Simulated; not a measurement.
## BN: single-point calculation

The run: single-point calculation of BN (Cm, 2 atoms in the cell). Method and program: DFT, LDA, plane waves, PAW, no spin polarisation.

The structure derives from a Materials Project entry. Some settings of this run were made unusual or wrong on purpose. Figures and captions count atoms from 1; the log counts them from 0 in places.

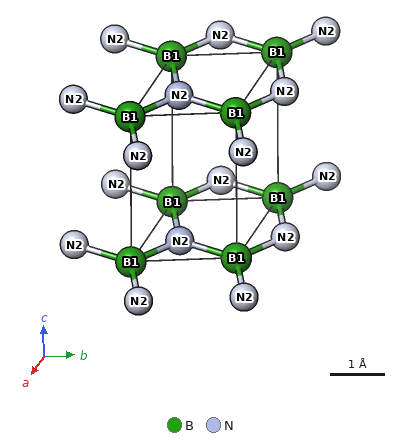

*The input geometry (ball-and-stick view of the cell of the calculation, seen at an oblique angle; neighbours outside the cell are drawn fainter; atoms are numbered from 1 in the order of the input).*

Near neighbours in the crystal (not all of them lie inside the picture): B has 3 N at 1.15 Å; N has 3 B at 1.15 Å.

The input
```yaml
crystal:
  lattice:
    - [1.98227483, 0.00173674, -0.18454554]
    - [-0.98387288, 1.72087163, 0.18455779]
    - [-0.73930775, -0.72215021, 2.62366685]
  atoms:
    - { symbol: B, position: [0.9911375126, 0.9914531049, -0.0060240828] }
    - { symbol: "N", position: [0.6570114874, 0.3244308951, 0.9928290828] }
basis:
  ecutwfc: 420
kpoints:
  mp_grid: { grid: [12, 12, 12] }
hamiltonian:
  xc: lda
scf:
  occupations: { method: gaussian, width: 0.02 }
  max_iter: 80
output:
  forces: true
  eigenvalues: true
  stress: true
```

Hardware: 1 thread of Arm Neoverse V1, 24 GiB of memory available, shared host.

Launch command:
```bash
dft run input.yaml --threads 1 --pin off --max-ram 3072MiB --backend cpu --events-out ev --progress --plain --runs-dir out
```

What the program printed
```
Warning: the atoms were moved onto the symmetric positions of the space group found under crystal.symmetry.tolerance 1.0e-5 (fractional; no operation is sought that the atoms, as they stand in a round, miss by more than twice it, and no atom is moved by as much as it), and the run uses the moved positions. Before a round's move an operation carried an atom to 1.39e-6 Å from where it should land, the largest such distance. Atom 0 (counting from 0) moved farthest, by 6.97e-7 Å; the longest move in fractions of the cell, of whichever atom, is 0.04 of the tolerance, in 1 round. To run the atoms as typed, lower crystal.symmetry.tolerance until the operations that they miss are no longer found, or set crystal.symmetry.detect: false (a key that needs symmetry detection or time reversal refuses this as the deck is read). The positions used, in the order of the run's atom list: position: [0.99113716245, 0.99145275475, -0.0060240828]; position: [0.65701183755, 0.32443124525, 0.9928290828]; The lattice was moved too: crystal.lattice misses the space group found at crystal.symmetry.tolerance 1.0e-5 in a digit that the deck types, which is why this is a warning: making the lattice exact moves one of its numbers by a whole unit of that number's last typed decimal, or more. The operation that it misses by the most changes a squared length by the fraction 7.30e-6. The run uses the lattice that is a stretch of the typed one, with no rotation, onto the one that keeps every operation to a double's rounding (on a very oblique basis the stretch itself rounds by more); the deck's lattice vector that moved farthest moved by 4.61e-6 Å. To run the lattice as typed, set crystal.symmetry.tolerance under 7.29e-6, the least fraction by which an operation that the lattice misses changes a squared length (the same key also sets how far an atom may lie from its image, so lowering it can lose operations that the atoms keep only within it), or set crystal.symmetry.detect: false, as for the atoms. crystal.lattice made exact, in Å and degrees: [[1.9822737929217107, 0.0017363272959030828, -0.1845472204692824], [-0.9838730374162995, 1.7208727350380701, 0.18455610953706889], [-0.7393092771094426, -0.7221542214677901, 2.623668530450769]]. Pasted over the deck's crystal.lattice, beside positions in fractional coordinates, it runs the same cell (given as lengths and angles, that cell in the form's own orientation, a rigid turn of the misfit's size from the one run here, for which a checkpoint.post_process_only pass over this run's state can be refused: where this run relaxes nothing, give such a pass this deck's own crystal.lattice, as typed; behind a relaxation, as crystal.lattice, the state's own cell, identity.cell in its checkpoint.json), and a matrix so pasted ends this notice, except on a very skew basis of the lattice, where the rounding of the pasted numbers themselves can read as a misfit: the cell is then moved again, and that move is told again. The lattice as run is in this notice's lattice.as_run_ang field (Run.prep()["deck_notices"] in Python, the deck_notice line of an events file, deck_notices of dft run --dry-run=json, or deck_notices in record.json in the deck's checkpoint.write directory).
Engine: dft, aarch64-unknown-linux-gnu
Pseudopotentials: kind: paw
Pseudopotential: B, paw, valence charge 3, recommended cutoff 420 eV (normal), B.paw
Pseudopotential: N, paw, valence charge 5, recommended cutoff 420 eV (normal), N.paw
Functional definition: SPW92
  exchange = slater_x
  correlation = pw_c
Crystal: 2 atoms, lattice volume = 8.852 Å³
Basis set: ecut = 420 eV, 183 PW (Γ)
Bands: 8, of which v1, the nominal top of the filled ones, is band 4 counted from 1 (3 counted from 0)
Symmetry: 2 space group operations
Space group: Cm (ITA 8), of the structure as read, at distance tolerance 2.1e-5 Å
k-points: 476 of 1728 (time reversal used)
Non-local potential: B, projectors of the file, l = 0: 2, l = 1: 2, l = 2: 1
Non-local potential: N, projectors of the file, l = 0: 2, l = 1: 2, l = 2: 1
PAW form: soft (Blöchl's): semilocal exchange-correlation on the pseudo side does not see the compensation charge
PAW frozen core: B, regenerated for the run's functional, and the local potential with it (the file was generated under x = pbe(κ = 0.804, μ = 0.2195149727645171), c = pbe(β = 0.06672455060314922))
PAW frozen core: N, regenerated for the run's functional, and the local potential with it (the file was generated under x = pbe(κ = 0.804, μ = 0.2195149727645171), c = pbe(β = 0.06672455060314922))
PAW one-centre angular grid: B, 110 points (default); XC on 64 Gauss nodes
PAW one-centre angular grid: N, 110 points (default); XC on 64 Gauss nodes
Initial density: superposition of atomic densities (neutral atoms: chi_scale 0, normalization atom), corrected by the library's trained network
Initial wavefunctions: pseudopotential atomic-orbital guess
Functional: x = slater, c = lda
SCF iter   1: F=—  HF=-517.655075 eV  |F-HF|=—  |Δ(HF+E_count)|=         —  Δρ=2.81e-2  dr2=4.09e-2  ethr=1.77e-3  ⟨swp⟩=5.1  Hψ=26709  notcnv=0
preconditioner: auto → none  [insulator: Δε(μ)=3.512 eV  Ē_g=26.618 eV  σ=0.020 eV  W_gap=1.00  n_scr=2 (ndim 8)  ℏωp=35.3 eV  f_vac=0.000  D(μ)=0.00/eV (n_scr^D=0)  ε∞_Penn≈2.8]
SCF iter   2: F=—  HF=-517.645678 eV  |F-HF|=—  |Δ(HF+E_count)|=   9.40e-3  Δρ=7.38e-3  dr2=1.33e-3  ethr=5.12e-4  ⟨swp⟩=2.1  Hψ=9596  notcnv=0
SCF iter   3: F=—  HF=-517.646654 eV  |F-HF|=—  |Δ(HF+E_count)|=   9.76e-4  Δρ=2.80e-3  dr2=1.68e-4  ethr=1.67e-5  ⟨swp⟩=2.7  Hψ=7111  notcnv=0
SCF iter   4: F=—  HF=-517.646904 eV  |F-HF|=—  |Δ(HF+E_count)|=   2.50e-4  Δρ=2.01e-4  dr2=1.01e-6  ethr=2.10e-6  ⟨swp⟩=1.2  Hψ=4098  notcnv=0
SCF iter   5: F=—  HF=-517.646907 eV  |F-HF|=—  |Δ(HF+E_count)|=   3.33e-6  Δρ=3.12e-5  dr2=2.59e-8  ethr=1.26e-8  ⟨swp⟩=2.3  Hψ=5572  notcnv=0
SCF iter   6: F=-517.646907 eV  HF=-517.646907 eV  |F-HF|=1.14e-9  |Δ(HF+E_count)|=   2.33e-9  Δρ=4.35e-6  dr2=1.45e-9  ethr=3.24e-10  ⟨swp⟩=2.3  Hψ=15481  notcnv=0
SCF 1 converged in 6 iterations: F = -517.646907 eV  dr2 = 1.45e-9
  greatest PAW one-centre occupation: 0.902 electrons in one spin orbital (limit 2), on the N atom at site 1 (counted from 0), in its partial waves of l = 0
SCF converged after 6 iterations
Free energy (F): -517.646907 eV
Harris-Foulkes:  -517.646907 eV  (|F-HF|=1.14e-9)
Internal energy: -517.646907 eV  (E = F + TS)
E sigma→0 (E₀):  -517.646907 eV
Fermi energy:    15.806478 eV
--- Per-component energies (eV) ---
  E_band       = 37.340997
  E_kinetic    = 227.253375
  E_local      = -288.948976  (includes V_loc(G=0)·N_el)
  E_nonlocal   = 75.806709
  E_hartree    = 90.233413
  E_xc         = -100.579859
  E_vxc        = -125.674625  (∫ρ·V_xc dr)
  E_paw        = -198.640171  (= ΣΔE_a)
  E_vpaw       = -31.562675  (= ΣTr[D̂ρ^β])
  E_aug_tail   = 0.000116  (compensation charges beyond the density's cutoff)
  E_ewald      = -322.897393
  E_core_change = 0.125878  (= ΣΔE_core)
  E_smearing   = -0.000000  (= −TS)
  E_closure    = -0.000000  (closes the sum)
  Σ components = -517.646907   (vs F -517.646907, Δ=0.00e0)
--- Forces (eV/Å), atoms counted from 1 ---
  atom   1  B      0.00805597    -0.00467004     0.17642618
  atom   2  N     -0.00803256     0.00465647    -0.17617137
  max |Σ_I F_I| component: 2.55e-4 eV/Å
--- Stress (GPa, compression-positive) ---
      794.118475       3.970552     -70.744494
        3.970552     798.667020      41.006453
      -70.744492      41.006452      43.575902
  P = ⅓ Tr σ = 545.4538 GPa (5454.538 kbar)
--- Band table (eV; the first three rows and the last of 476) ---
  k-point 0: bands = ["-9.1428", "6.4507", "13.8956", "13.8976", "20.2563", "32.0448", "32.0604", "37.1905"]
  k-point 1: bands = ["-9.0657", "5.9906", "13.8913", "13.8937", "20.9549", "32.0316", "32.0452", "37.2667"]
  k-point 2: bands = ["-8.8442", "4.8640", "13.8771", "13.8811", "22.7801", "31.9912", "31.9991", "37.4961"]
  k-point 475: bands = ["-3.2018", "2.4908", "8.3708", "10.7409", "17.7154", "31.9781", "35.2108", "40.7606"]
```

Outcome

```tsv
quantity	value
outcome	converged
space group (tolerance 0.01 Å)	Cm (8)
electrons treated	8
free energy	−517.6469 eV
Fermi energy	15.806 eV
gap on the k-point mesh	3.82 eV
pressure	545.45 GPa
largest force (length of the vector)	0.177 eV/Å
wall time	4.5 s
peak memory	0.31 GiB
```

Diagnosis

A setting was made wrong on purpose: a lattice far too small (`crystal.lattice`). The atoms are squeezed together and the pressure is enormous. The program still converged, but the numbers can't be taken as results for the intended system. Warnings of the run: the structure was made exactly symmetric.
